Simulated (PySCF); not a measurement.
# PBE/aug-cc-pVDZ run of CH2ClF (chlorofluoromethane)

Aim: the vertical electron affinity of CH2ClF (chlorofluoromethane) at PBE/aug-cc-pVDZ, from 2 runs. 

The calculation is run with PySCF 2.14.0.

1 further run of the same task is left out (set aside as unsound or not needed).

**What was measured.**

NIST CCCBDB quotes, for the gas: dipole moment 1.82 D.

The runs below are set against these values where they give the same quantity.

## 1. The structure to begin with

The species is CH2ClF (5 atoms), meant as a singlet with charge 0. As SMILES, `FCCl`. The shape is that of a PBE0-D4/def2-TZVP optimisation.

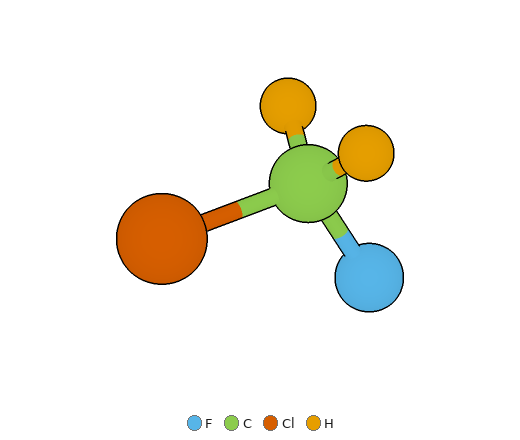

The structure, seen from a chosen angle (fluorine blue, carbon green, chlorine orange, hydrogen amber).

## 2. A single-point energy at PBE/aug-cc-pVDZ

Input file job.py:

```python
from pyscf import gto, dft

mol = gto.M(
    atom='''
F     -1.833885     1.059229     1.448475
C      0.157906     0.168790     0.109736
Cl    -0.799297    -2.329824    -1.886060
H      1.572498    -0.571831     1.408942
H      0.902760     1.673674    -1.081075
''',
    max_memory=1860,
    charge=0,
    basis='aug-cc-pvdz',
    unit='bohr',
    verbose=4,
)

ks = dft.RKS(mol)
ks.xc = 'pbe'
ks.conv_tol = 1e-10
ks.grids.level = 5
ks.kernel()
if not ks.converged:
    ks = ks.newton().run(ks.mo_coeff, ks.mo_occ)

energy = ks.e_tot
print('E(%s) = %.9f' % ('PBE', energy))
```

Launch:

```
$ OMP_NUM_THREADS=1 python job.py
```

Output:

```text
PySCF version 2.14.0

[INPUT] num. atoms = 5
[INPUT] num. electrons = 34
[INPUT] charge = 0
[INPUT] spin (= nelec alpha-beta = 2S) = 0
[INPUT] symmetry False subgroup None
[INPUT] Mole.unit = bohr
[INPUT] Symbol           X                Y                Z      unit          X                Y                Z       unit  Magmom
[INPUT]  1 F     -0.970450149448   0.560519847946   0.766499960587 AA   -1.833885000000   1.059229000000   1.448475000000 Bohr   0.0
[INPUT]  2 C      0.083560256668   0.089319821431   0.058069790418 AA    0.157906000000   0.168790000000   0.109736000000 Bohr   0.0
[INPUT]  3 Cl    -0.422969757157  -1.232889766254  -0.998059970428 AA   -0.799297000000  -2.329824000000  -1.886060000000 Bohr   0.0
[INPUT]  4 H      0.832130105817  -0.302599933698   0.745579997908 AA    1.572498000000  -0.571831000000   1.408942000000 Bohr   0.0
[INPUT]  5 H      0.477720018930   0.885670139309  -0.572080253295 AA    0.902760000000   1.673674000000  -1.081075000000 Bohr   0.0

nuclear repulsion = 101.669893140203
number of shells = 34
number of NR pGTOs = 142
number of NR cGTOs = 91
basis = aug-cc-pvdz
ecp = {}

******** <class 'pyscf.dft.rks.RKS'> ********
method = RKS
initial guess = minao
damping factor = 0
level_shift factor = 0
DIIS = <class 'pyscf.scf.diis.CDIIS'>
diis_start_cycle = 1
diis_space = 8
diis_damp = 0
SCF conv_tol = 1e-10
SCF conv_tol_grad = None
SCF max_cycles = 50
direct_scf = True
direct_scf_tol = 1e-13
XC library pyscf.dft.libxc version 7.0.0
    S. Lehtola, C. Steigemann, M. J.T. Oliveira, and M. A.L. Marques.,  SoftwareX 7, 1–5 (2018)
XC functionals = pbe
    J. P. Perdew, K. Burke, and M. Ernzerhof.,  Phys. Rev. Lett. 77, 3865 (1996)
    J. P. Perdew, K. Burke, and M. Ernzerhof.,  Phys. Rev. Lett. 78, 1396 (1997)
    J. P. Perdew, K. Burke, and M. Ernzerhof.,  Phys. Rev. Lett. 77, 3865 (1996)
    J. P. Perdew, K. Burke, and M. Ernzerhof.,  Phys. Rev. Lett. 78, 1396 (1997)
radial grids:
    Treutler-Ahlrichs [JCP 102, 346 (1995); DOI:10.1063/1.469408] (M4) radial grids

becke partition: Becke, JCP 88, 2547 (1988); DOI:10.1063/1.454033
pruning grids: <function nwchem_prune>
grids dens level: 5
symmetrized grids: False
atomic radii adjust function: <function treutler_atomic_radii_adjust>
small_rho_cutoff = 0
Set gradient conv threshold to 1e-05
Initial guess from minao.
tot grids = 176984
init E= -599.235165335377
  HOMO = -0.314140526606034  LUMO = -0.0399917928859992  gap/eV = 7.45997
cycle= 1 E= -599.003002417126  delta_E= 0.232  |g|= 0.394  |ddm|= 2.48
  HOMO = -0.24479013538705  LUMO = -0.0300119461202186  gap/eV = 5.84441
cycle= 2 E= -598.927343942011  delta_E= 0.0757  |g|= 0.783  |ddm|= 0.74
  HOMO = -0.262763586308535  LUMO = -0.0249466762251318  gap/eV = 6.47133
cycle= 3 E= -599.030723787755  delta_E= -0.103  |g|= 0.0674  |ddm|= 0.479
  HOMO = -0.27566439110204  LUMO = -0.0301716172655562  gap/eV = 6.68020
cycle= 4 E= -599.031655729631  delta_E= -0.000932  |g|= 0.0251  |ddm|= 0.0805
  HOMO = -0.272898587106653  LUMO = -0.0296967799697248  gap/eV = 6.61786
cycle= 5 E= -599.031802712408  delta_E= -0.000147  |g|= 0.00946  |ddm|= 0.0287
  HOMO = -0.272697440243287  LUMO = -0.0291740943182273  gap/eV = 6.62661
cycle= 6 E= -599.031825779093  delta_E= -2.31e-05  |g|= 0.00213  |ddm|= 0.00938
  HOMO = -0.272909797724311  LUMO = -0.029286567762691  gap/eV = 6.62933
cycle= 7 E= -599.031826789903  delta_E= -1.01e-06  |g|= 0.000193  |ddm|= 0.0018
  HOMO = -0.27289449610362  LUMO = -0.0292850474908777  gap/eV = 6.62895
cycle= 8 E= -599.03182679756  delta_E= -7.66e-09  |g|= 6.38e-05  |ddm|= 0.000192
  HOMO = -0.272892067071136  LUMO = -0.0292846007948864  gap/eV = 6.62890
cycle= 9 E= -599.031826798741  delta_E= -1.18e-09  |g|= 6.13e-06  |ddm|= 5.91e-05
  HOMO = -0.272892099896133  LUMO = -0.0292847566707124  gap/eV = 6.62889
cycle= 10 E= -599.03182679875  delta_E= -8.64e-12  |g|= 1.77e-06  |ddm|= 6.79e-06
  HOMO = -0.272892355276825  LUMO = -0.0292848174402733  gap/eV = 6.62890
Extra cycle  E= -599.03182679875  delta_E= -4.55e-13  |g|= 1.87e-06  |ddm|= 3.5e-06
converged SCF energy = -599.03182679875
E(PBE) = -599.031826799
```

It took 13 s on 1 thread of Arm Neoverse V1, shared host; peak memory 0.44 GiB.

## 3. The doublet anion, same level

Input file start.xyz:

```xyz
5

F     -0.970450     0.560520     0.766500
C      0.083560     0.089320     0.058070
Cl    -0.422970    -1.232890    -0.998060
H      0.832130    -0.302600     0.745580
H      0.477720     0.885670    -0.572080
```

Input file job.py:

```python
from pyscf import gto, dft

mol = gto.M(
    atom='start.xyz',
    spin=1,
    charge=-1,
    max_memory=1860,
    basis='aug-cc-pvdz',
    verbose=4,
)

myscf = dft.UKS(mol, xc='pbe')
myscf.conv_tol = 1e-10
myscf.grids.level = 5
myscf.kernel()
if not myscf.converged:
    myscf = myscf.newton().run(myscf.mo_coeff, myscf.mo_occ)

e_tot = myscf.e_tot
print(f'total energy: {e_tot:.8f} hartree')
```

Launch:

```
$ OMP_NUM_THREADS=1 python job.py
```

Output:

```text
PySCF version 2.14.0

[INPUT] num. atoms = 5
[INPUT] num. electrons = 35
[INPUT] charge = -1
[INPUT] spin (= nelec alpha-beta = 2S) = 1
[INPUT] symmetry False subgroup None
[INPUT] Mole.unit = angstrom
[INPUT] Symbol           X                Y                Z      unit          X                Y                Z       unit  Magmom
[INPUT]  1 F     -0.970450000000   0.560520000000   0.766500000000 AA   -1.833884717584   1.059229287341   1.448475074479 Bohr   0.0
[INPUT]  2 C      0.083560000000   0.089320000000   0.058070000000 AA    0.157905514969   0.168790337446   0.109736396053 Bohr   0.0
[INPUT]  3 Cl    -0.422970000000  -1.232890000000  -0.998060000000 AA   -0.799297458907  -2.329824441715  -1.886060055883 Bohr   0.0
[INPUT]  4 H      0.832130000000  -0.302600000000   0.745580000000 AA    1.572497800034  -0.571831125293   1.408942003953 Bohr   0.0
[INPUT]  5 H      0.477720000000   0.885670000000  -0.572080000000 AA    0.902759964227   1.673673736744  -1.081074521341 Bohr   0.0

nuclear repulsion = 101.66988924349
number of shells = 34
number of NR pGTOs = 142
number of NR cGTOs = 91
basis = aug-cc-pvdz
ecp = {}

******** <class 'pyscf.dft.uks.UKS'> ********
method = UKS
initial guess = minao
damping factor = 0
level_shift factor = 0
DIIS = <class 'pyscf.scf.diis.CDIIS'>
diis_start_cycle = 1
diis_space = 8
diis_damp = 0
SCF conv_tol = 1e-10
SCF conv_tol_grad = None
SCF max_cycles = 50
direct_scf = True
direct_scf_tol = 1e-13
number electrons alpha = 18  beta = 17
XC library pyscf.dft.libxc version 7.0.0
    S. Lehtola, C. Steigemann, M. J.T. Oliveira, and M. A.L. Marques.,  SoftwareX 7, 1–5 (2018)
XC functionals = pbe
    J. P. Perdew, K. Burke, and M. Ernzerhof.,  Phys. Rev. Lett. 77, 3865 (1996)
    J. P. Perdew, K. Burke, and M. Ernzerhof.,  Phys. Rev. Lett. 78, 1396 (1997)
    J. P. Perdew, K. Burke, and M. Ernzerhof.,  Phys. Rev. Lett. 77, 3865 (1996)
    J. P. Perdew, K. Burke, and M. Ernzerhof.,  Phys. Rev. Lett. 78, 1396 (1997)
radial grids:
    Treutler-Ahlrichs [JCP 102, 346 (1995); DOI:10.1063/1.469408] (M4) radial grids

becke partition: Becke, JCP 88, 2547 (1988); DOI:10.1063/1.454033
pruning grids: <function nwchem_prune>
grids dens level: 5
symmetrized grids: False
atomic radii adjust function: <function treutler_atomic_radii_adjust>
small_rho_cutoff = 0
Set gradient conv threshold to 1e-05
tot grids = 176984
init E= -599.235165469423
[... the frontier-level lines of each cycle are left out ...]


cycle= 1 E= -598.903505064888  delta_E= 0.332  |g|= 0.334  |ddm|= 3.25
cycle= 2 E= -598.787856403649  delta_E= 0.116  |g|= 0.663  |ddm|= 33.6
cycle= 3 E= -599.005759625394  delta_E= -0.218  |g|= 0.102  |ddm|= 6.77
cycle= 4 E= -599.011568277139  delta_E= -0.00581  |g|= 0.0783  |ddm|= 3.48
cycle= 5 E= -599.013497073822  delta_E= -0.00193  |g|= 0.0191  |ddm|= 0.658
cycle= 6 E= -599.0137274582  delta_E= -0.00023  |g|= 0.00354  |ddm|= 0.634
cycle= 7 E= -599.013734533307  delta_E= -7.08e-06  |g|= 0.00213  |ddm|= 0.158
cycle= 8 E= -599.013736895906  delta_E= -2.36e-06  |g|= 0.000888  |ddm|= 0.0546
cycle= 9 E= -599.013737322958  delta_E= -4.27e-07  |g|= 0.000177  |ddm|= 0.0188
cycle= 10 E= -599.013737346841  delta_E= -2.39e-08  |g|= 4.42e-05  |ddm|= 0.00902
cycle= 11 E= -599.013737348072  delta_E= -1.23e-09  |g|= 1.56e-05  |ddm|= 0.00203
cycle= 12 E= -599.013737348255  delta_E= -1.83e-10  |g|= 2.92e-06  |ddm|= 0.00102
cycle= 13 E= -599.013737348263  delta_E= -8.64e-12  |g|= 1.85e-06  |ddm|= 0.000211
Extra cycle  E= -599.013737348255  delta_E= 8.41e-12  |g|= 3.73e-06  |ddm|= 0.000104
converged SCF energy = -599.013737348255  <S^2> = 0.75005511  2S+1 = 2.0000551
total energy: -599.01373735 hartree
```

It took 28 s on 1 thread of Arm Neoverse V1, shared host; peak memory 0.46 GiB.

## 4. Summary of results

At PBE/aug-cc-pVDZ:

| quantity | value |
| --- | --- |
| singlet CH2ClF: total energy | -599.03183 Eh |
| singlet CH2ClF: dipole moment | 1.73 D |
| singlet CH2ClF: HOMO energy | -7.43 eV |
| singlet CH2ClF: LUMO energy | -0.80 eV |
| singlet CH2ClF: HOMO–LUMO gap | 6.63 eV |
| doublet anion: total energy | -599.01374 Eh |
| doublet anion: HOMO energy (highest over α and β) | 1.84 eV |
| doublet anion: LUMO energy (lowest over α and β) | 2.33 eV |
| doublet anion: ⟨S²⟩ | 0.750 |
| vertical electron affinity (to the doublet anion) | -0.492 eV |

**Reading.** The anion lies 0.49 eV (47.5 kJ/mol) above the neutral: the electron isn't bound at this level, and such a value depends on the basis. At PBE/aug-cc-pVDZ: Experiment gives 1.82 D for the dipole moment (NIST CCCBDB), so the computed value is 0.09 D (5 %) too low. The HOMO (doublet anion) lies at positive energy, 1.84 eV, as semi-local functionals often give for anions; only total energies tell whether the electron is bound.
